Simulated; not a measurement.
# Relaxation around Ta on the Ca site in CaF₂

Ta on the Ca site in CaF₂, a crystal with space group Fm3̄m: charge state −1, in a supercell of 81 atoms whose total spin moment was set to 2 μB. The atoms were relaxed with PBEsol.

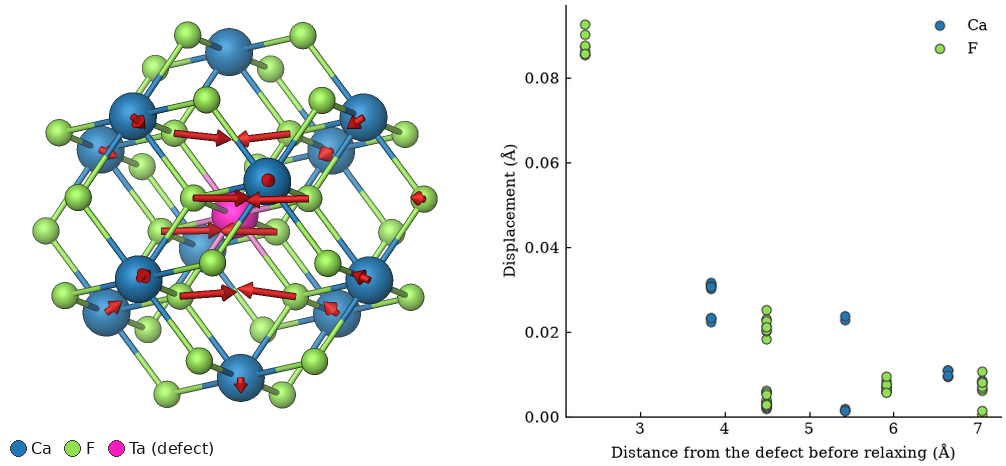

Left: the surroundings of the defect before relaxing, with arrows 16 times as long as the displacements. Right: how far each other atom moves.

The nearest neighbours of the Ta atom are eight F. Their distance from it shrinks from 2.35 to 2.29 Å on average. The largest displacement of another atom is 0.09 Å; beyond 5.7 Å, half the shortest distance between a defect and its periodic image, no atom moves by more than 0.02 Å.

Measured cost: 6 min on 8 threads of Arm Neoverse V2, shared host (relaxation of atoms, PBEsol, spin-polarised, Ca26TaF54, 81 atoms, charge -1, k-mesh 1×1×1, cutoff 420 eV).
